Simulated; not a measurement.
## Single-point calculation of ZnO

- system: ZnO (P6₃mc, 4 atoms in the cell)
- method: DFT, PBE, plane waves, PAW, no spin polarisation

The structure derives from an entry of the Crystallography Open Database.

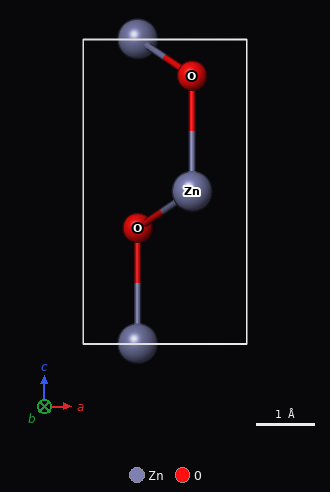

Fig. 1: The structure (ball-and-stick view of the cell of the calculation, along the b axis). Near neighbours in the crystal (not all of them lie inside the picture): Zn has 4 O at 1.98 to 1.99 Å; O has 4 Zn at 1.98 to 1.99 Å.

### Input file
```yaml
crystal:
  lattice:
    - [3.2554265817, 0.0, 0.0]
    - [-1.6277132908, 2.8192821199, 0.0]
    - [0.0, 0.0, 5.2545567061]
  atoms:
    - { symbol: Zn, position: [0.3333333333, 0.6666666667, 0.0015163287] }
    - { symbol: Zn, position: [0.6666666667, 0.3333333333, 0.5015163287] }
    - { symbol: O, position: [0.3333333333, 0.6666666667, 0.3805836713] }
    - { symbol: O, position: [0.6666666667, 0.3333333333, 0.8805836713] }
basis:
  ecutwfc: 420
  xc_grid: 3
kpoints:
  mp_grid: { grid: [12, 12, 6] }
hamiltonian:
  xc: pbe
scf:
  occupations: { method: fixed }
output:
  forces: true
  eigenvalues: true
  stress: true
```

Launch command:
```bash
dft run input.yaml --threads 1 --pin off --max-ram 3072MiB --backend cpu --events-out ev --progress --plain --runs-dir out
```

### The program's output
```
Engine: dft, x86_64-unknown-linux-gnu
Pseudopotentials: kind: paw
Pseudopotential: Zn, paw, valence charge 12, recommended cutoff 420 eV (normal), Zn.paw
Pseudopotential: O, paw, valence charge 6, recommended cutoff 420 eV (normal), O.paw
Functional definition: PBE
  parameter kappa = 0.804
  parameter beta = 0.06672455060314922
  exchange = pbe_x(kappa = kappa, mu = beta*pi^2/3)
  correlation = pbe_c(beta = beta)
Crystal: 4 atoms, lattice volume = 48.226 Å³
Basis set: ecut = 420 eV, 965 PW (Γ), exchange–correlation on 72×72×108 points (27 copies of the dense FFT grid, shifted against one another)
Bands: 22, of which v1, the nominal top of the filled ones, is band 18 counted from 1 (17 counted from 0)
Symmetry: 12 space group operations
Space group: P63mc (ITA 186), of the structure as read, at distance tolerance 3.6e-5 Å
k-points: 76 of 864 (time reversal used)
Non-local potential: Zn, projectors of the file, l = 0: 2, l = 1: 2, l = 2: 3, l = 3: 1
Non-local potential: O, projectors of the file, l = 0: 2, l = 1: 2, l = 2: 1
PAW form: soft (Blöchl's): semilocal exchange-correlation on the pseudo side does not see the compensation charge
PAW one-centre angular grid: Zn, 590 points (default); XC on 64 Gauss nodes
PAW one-centre angular grid: O, 110 points (default); XC on 64 Gauss nodes
Initial density: superposition of atomic densities (neutral atoms: chi_scale 0, normalization atom), corrected by the library's trained network
Initial wavefunctions: pseudopotential atomic-orbital guess
Functional: x = pbe(κ = 0.804, μ = 0.2195149727645171), c = pbe(β = 0.06672455060314922)
SCF iter   1: F=—  HF=-7773.681830 eV  |F-HF|=—  |Δ(HF+E_count)|=         —  Δρ=6.23e-4  dr2=5.37e-5  ethr=1.77e-3  ⟨swp⟩=5.0  Hψ=6626  notcnv=0  defer=148
preconditioner: auto → Resta (q_TF=auto, 2.599 Å⁻¹)  ε∞=7.5  [insulator: Δε(μ)=0.777 eV  Ē_g=12.608 eV  n_scr=22 (ndim 8)  ℏωp=32.1 eV  f_vac=0.038  ε∞_Penn≈7.5]
SCF iter   2: F=—  HF=-7773.683159 eV  |F-HF|=—  |Δ(HF+E_count)|=   1.33e-3  Δρ=4.14e-4  dr2=2.83e-5  ethr=1.49e-7  ⟨swp⟩=2.9  Hψ=4571  notcnv=0  defer=152
SCF iter   3: F=—  HF=-7773.683233 eV  |F-HF|=—  |Δ(HF+E_count)|=   7.40e-5  Δρ=2.37e-4  dr2=1.16e-5  ethr=7.87e-8  ⟨swp⟩=2.0  Hψ=2890  notcnv=0  defer=152
SCF iter   4: F=—  HF=-7773.683272 eV  |F-HF|=—  |Δ(HF+E_count)|=   3.91e-5  Δρ=9.00e-5  dr2=1.60e-6  ethr=3.21e-8  ⟨swp⟩=2.0  Hψ=2772  notcnv=0  defer=152
SCF iter   5: F=—  HF=-7773.683281 eV  |F-HF|=—  |Δ(HF+E_count)|=   8.84e-6  Δρ=2.49e-5  dr2=1.46e-7  ethr=4.44e-9  ⟨swp⟩=2.0  Hψ=2923  notcnv=0  defer=152
SCF iter   6: F=—  HF=-7773.683281 eV  |F-HF|=—  |Δ(HF+E_count)|=   7.27e-7  Δρ=1.65e-5  dr2=1.00e-7  ethr=2.78e-10  ⟨swp⟩=7.6  Hψ=8316  notcnv=0
SCF iter   7: F=-7773.683281 eV  HF=-7773.683281 eV  |F-HF|=6.83e-9  |Δ(HF+E_count)|=   4.01e-8  Δρ=2.68e-6  dr2=2.60e-9  ethr=2.78e-10  ⟨swp⟩=4.7  Hψ=6631  notcnv=0
SCF 1 converged in 7 iterations: F = -7773.683281 eV  dr2 = 2.60e-9
  greatest PAW one-centre occupation: 0.987 electrons in one spin orbital (limit 2), on the Zn atom at site 1 (counted from 0), in its partial waves of l = 2
SCF converged after 7 iterations
Free energy (F): -7773.683281 eV
Harris-Foulkes:  -7773.683281 eV  (|F-HF|=6.83e-9)
Internal energy: -7773.683281 eV  (E = F + TS)
E sigma→0 (E₀):  -7773.683281 eV
Fermi energy:    7.031988 eV
--- Per-component energies (eV) ---
  E_band       = 60.069835
  E_kinetic    = 611.237389
  E_local      = -4022.792221  (includes V_loc(G=0)·N_el)
  E_nonlocal   = 1335.344520
  E_hartree    = 1652.747806
  E_xc         = -419.768956
  E_vxc        = -289.603617  (∫ρ·V_xc dr)
  E_paw        = -3980.574875  (= ΣΔE_a)
  E_vpaw       = -879.615634  (= ΣTr[D̂ρ^β])
  E_aug_tail   = 0.004165  (compensation charges beyond the density's cutoff)
  E_ewald      = -2949.881109
  E_smearing   = -0.000000  (= −TS)
  E_closure    = -0.000000  (closes the sum)
  Σ components = -7773.683281   (vs F -7773.683281, Δ=0.00e0)
--- Forces (eV/Å), atoms counted from 1 ---
  atom   1  Zn    -0.00000000    -0.00000000     0.00039058
  atom   2  Zn     0.00000000     0.00000000     0.00039058
  atom   3  O      0.00000000     0.00000000    -0.00039808
  atom   4  O     -0.00000000     0.00000000    -0.00039808
  max |Σ_I F_I| component: 1.50e-5 eV/Å
--- Stress (GPa, compression-positive) ---
        3.001777       0.000000      -0.000000
        0.000000       3.001777      -0.000000
       -0.000000      -0.000000       2.989284
  P = ⅓ Tr σ = 2.9976 GPa (29.976 kbar)
--- Band table (eV; the first three rows and the last of 76) ---
  k-point 0: bands = ["-10.9426", "-10.2408", "1.3873", "1.3873", "1.4293", "1.5006", "1.5762", "1.5762", "2.5258", "2.5258", "2.7280", "2.7280", "2.9995", "6.2565", "6.2565", "6.9464", "7.0320", "7.0320", "7.8083", "12.2299", "15.1815", "19.9027"]
  k-point 1: bands = ["-10.8980", "-10.2904", "1.3794", "1.3819", "1.3943", "1.3943", "1.5572", "1.5572", "2.5443", "2.5443", "2.7201", "2.7201", "3.3105", "6.3096", "6.3096", "6.3880", "6.9817", "6.9817", "8.4526", "11.9899", "15.3971", "19.9077"]
  k-point 2: bands = ["-10.7744", "-10.4237", "1.2254", "1.2756", "1.4173", "1.4173", "1.5105", "1.5105", "2.5914", "2.5914", "2.6937", "2.6937", "3.9939", "5.5961", "6.4540", "6.4540", "6.8424", "6.8424", "9.4487", "11.3508", "16.0230", "18.4500"]
  k-point 75: bands = ["-10.1033", "-10.1033", "1.3889", "1.3889", "1.6017", "1.6017", "2.1395", "2.1395", "2.5326", "2.5326", "3.0370", "3.0370", "3.3475", "3.3475", "4.3873", "4.3873", "5.8049", "5.8049", "14.9586", "14.9586", "15.0272", "15.0273"]
```

### Results in brief

```tsv
quantity	value
outcome	converged
space group (tolerance 0.01 Å)	P6₃mc (186)
electrons treated	36
free energy	−7773.6833 eV
Fermi energy	7.032 eV
gap on the k-point mesh	0.78 eV
pressure	3.00 GPa
largest force (length of the vector)	under 0.001 eV/Å
hardware	1 thread of Intel Xeon (Sapphire Rapids), 32 GiB of memory available, shared host
wall time	5.4 s
peak memory	0.44 GiB
```

### Remarks

Settings chosen away from the usual ones: basis.xc_grid set to 3.
